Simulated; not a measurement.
## C$_{5}$H$_{15}$AsSi: single-point calculation

- system: C$_{5}$H$_{15}$AsSi
- method: RKS wB97X/ANO-RCC-VTZP

Some settings of this run were made unusual or wrong on purpose. The geometry comes from this level: PBE0-D4/def2-TZVP. Figures and captions count atoms from 1; the log counts them from 0 in places.

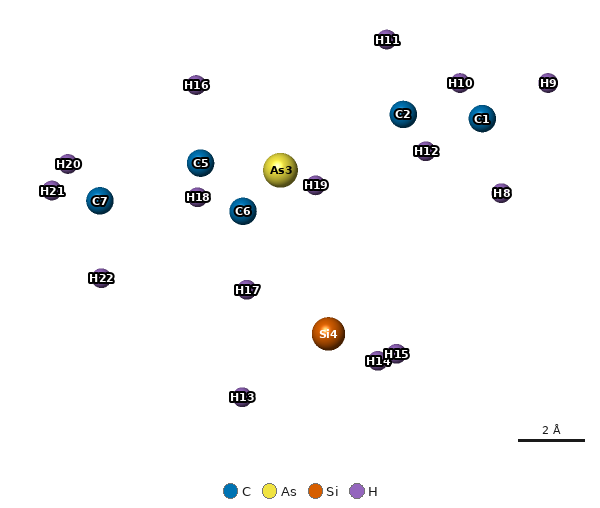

Fig. 1: The input geometry (ball-and-stick view, seen at a tilt; atoms are numbered from 1 in the order of the input). Sticks are drawn by distance; a stretched bond gets none, so the picture shows separate pieces.

## Input
```yaml
crystal:
  periodic: [false, false, false]
  atoms:
    - {symbol: C, position_ang: [-1.831360, -5.804431, -3.163525]}
    - {symbol: C, position_ang: [-0.365243, -4.106048, -0.689232]}
    - {symbol: As, position_ang: [1.260399, -0.305860, -2.090869]}
    - {symbol: Si, position_ang: [-3.288459, 2.168697, -2.529471]}
    - {symbol: C, position_ang: [2.630880, 1.394183, 1.725424]}
    - {symbol: C, position_ang: [0.337639, 1.601442, 4.139327]}
    - {symbol: C, position_ang: [4.066382, 4.353582, 1.123776]}
    - {symbol: H, position_ang: [-3.753715, -4.637943, -4.018149]}
    - {symbol: H, position_ang: [-2.579048, -7.961907, -2.406989]}
    - {symbol: H, position_ang: [-0.325273, -6.153425, -5.004228]}
    - {symbol: H, position_ang: [1.510531, -5.331615, 0.187216]}
    - {symbol: H, position_ang: [-1.899035, -3.734231, 1.120772]}
    - {symbol: H, position_ang: [-2.845413, 5.401303, -2.237549]}
    - {symbol: H, position_ang: [-4.543203, 1.584483, -5.495423]}
    - {symbol: H, position_ang: [-5.492903, 1.211514, -0.296417]}
    - {symbol: H, position_ang: [4.339055, -0.169668, 2.399639]}
    - {symbol: H, position_ang: [-1.380337, 3.190469, 3.576734]}
    - {symbol: H, position_ang: [1.349583, 2.349493, 6.195582]}
    - {symbol: H, position_ang: [-0.725927, -0.504822, 4.583552]}
    - {symbol: H, position_ang: [5.786316, 4.189725, -0.546166]}
    - {symbol: H, position_ang: [5.059496, 5.236576, 3.132471]}
    - {symbol: H, position_ang: [2.449173, 5.962486, 0.356447]}
basis:
  gaussian: {orbitals: ANO-RCC-VTZP}
hamiltonian: {xc: {name: wB97X}}
scf: {lower_state_search: off}
output: {forces: true}
```

Machine: 4 CPU threads and a GPU, shared host.

Command:
```bash
dft run in.yaml --threads 4 --pin off --events-out ev --progress --plain --max-ram 66560MiB --backend cuda --devices 0, --max-vram 37GiB
```

## Output
```
Functional definition: wB97X
  name "wB97X"
  cite "Chai & Head-Gordon, J. Chem. Phys. 128, 084106 (2008) doi:10.1063/1.2834918"
  cite "Becke, J. Chem. Phys. 107, 8554 (1997) doi:10.1063/1.475007"
  parameter omega = 0.3/bohr
  parameter cx = 0.157706
  parameter cx1 = 0.726479
  parameter cx2 = 1.04760
  parameter cx3 = -5.70635
  parameter cx4 = 13.2794
  parameter css1 = -4.33879
  parameter css2 = 18.2308
  parameter css3 = -31.7430
  parameter css4 = 17.2901
  parameter cos1 = 2.37031
  parameter cos2 = -11.3995
  parameter cos3 = 6.58405
  parameter cos4 = -3.78132
  # The coefficients of nought are those of the uniform gas.
  exchange = spin_sum(e_x_unif_sr(omega)*poly(b97_u_x, 1 - cx, cx1, cx2, cx3, cx4)) + cx*exact_x_sr(omega)
      + exact_x_lr(omega)
  correlation = spin_sum(e_c_pw_same_spin*poly(b97_u_same, 1, css1, css2, css3, css4))
      + integral(e_c_pw_opposite_spin*poly(b97_u_opposite, 1, cos1, cos2, cos3, cos4))
these checks for a lower state are left out or cut short: stability, starts, cluster_reference, orbital_swaps, neighbouring_geometries, increment
2763 factors; their error is unknown
848 factors; integrals over basis functions are off by at most 8.2e-5 eV
mean field evaluation 1: about -74690.8527 eV, gradient 7.1e1 eV
mean field evaluation 2: about -73437.8548 eV, gradient 4.4e2 eV
mean field evaluation 4: about -74541.8533 eV, gradient 1.5e2 eV
mean field evaluation 8: about -74746.1255 eV, gradient 1.1e1 eV
mean field evaluation 16: about -74747.6558 eV, gradient 2.4e-2 eV
mean field -74747.65587284 eV, -2746.9256875461 hartree, gradient 2.5e-6 eV, S^2 0.000000; 0 other end points of the search recorded, 0 dependent functions left out
the calculation of the forces begins
reference -74747.65570544 eV, -2746.9256813940 hartree; 46, 46 occupied and 391, 391 virtual orbitals, 2763 factors
Total energy: -74747.65570544 eV, -2746.9256813940 hartree
Relativity: scalar
Atom 0 at    -1.831360    -5.804431    -3.163525 Å, force    -0.907040    -1.413349    -1.817146 eV/Å
Atom 1 at    -0.365243    -4.106048    -0.689232 Å, force     0.309020    -1.020772     2.815799 eV/Å
Atom 2 at     1.260399    -0.305860    -2.090869 Å, force     0.040099     0.190422     0.337674 eV/Å
Atom 3 at    -3.288459     2.168697    -2.529471 Å, force    -1.319320     0.946807    -0.163958 eV/Å
Atom 4 at     2.630880     1.394183     1.725424 Å, force     1.492874    -1.116654     1.114115 eV/Å
Atom 5 at     0.337639     1.601442     4.139327 Å, force    -1.058268     0.094452     1.273073 eV/Å
Atom 6 at     4.066382     4.353582     1.123776 Å, force     0.804824     1.598920    -0.241453 eV/Å
Atom 7 at    -3.753715    -4.637943    -4.018149 Å, force     1.689866    -0.946956     0.789750 eV/Å
Atom 8 at    -2.579048    -7.961907    -2.406989 Å, force     0.806490     2.211362    -0.762678 eV/Å
Atom 9 at    -0.325273    -6.153425    -5.004228 Å, force    -1.519619     0.345999     1.909560 eV/Å
Atom 10 at     1.510531    -5.331615     0.187216 Å, force    -2.281634     1.443088    -0.888148 eV/Å
Atom 11 at    -1.899035    -3.734231     1.120772 Å, force     1.913376    -0.502364    -2.031828 eV/Å
Atom 12 at    -2.845413     5.401303    -2.237549 Å, force    -0.167343    -1.587202    -0.134579 eV/Å
Atom 13 at    -4.543203     1.584483    -5.495423 Å, force     0.584242     0.185223     1.215928 eV/Å
Atom 14 at    -5.492903     1.211514    -0.296417 Å, force     0.981727     0.349698    -0.916502 eV/Å
Atom 15 at     4.339055    -0.169668     2.399639 Å, force    -2.037663     1.873509    -0.763416 eV/Å
Atom 16 at    -1.380337     3.190469     3.576734 Å, force     1.787274    -1.651504     0.557471 eV/Å
Atom 17 at     1.349583     2.349493     6.195582 Å, force    -1.071524    -0.789258    -2.161959 eV/Å
Atom 18 at    -0.725927    -0.504822     4.583552 Å, force     1.110885     2.206509    -0.474004 eV/Å
Atom 19 at     5.786316     4.189725    -0.546166 Å, force    -1.752625     0.157651     1.692186 eV/Å
Atom 20 at     5.059496     5.236576     3.132471 Å, force    -1.039477    -0.917536    -2.126941 eV/Å
Atom 21 at     2.449173     5.962486     0.356447 Å, force     1.633836    -1.658045     0.777056 eV/Å
Dipole moment:     0.174368    -0.450992    -0.787257 e Å
Checks for a lower state left out: stability, starts, cluster_reference, orbital_swaps, neighbouring_geometries, increment
```

## Outcome

```tsv
quantity	value
outcome	converged
total energy	−74747.6557 eV
largest force (length of the vector)	3.011 eV/Å
dipole moment	4.44 D
wall time	15 s (CPU time 32 s)
peak memory	1.5 GiB
```

## What went wrong

A setting was made wrong on purpose: apart. The program still converged; that alone doesn't make its numbers results for the intended system.

Hardware used: one NVIDIA H100 GPU, with 4 threads of AMD EPYC 7R13. The machine and GPU were shared, and the program was a development build.
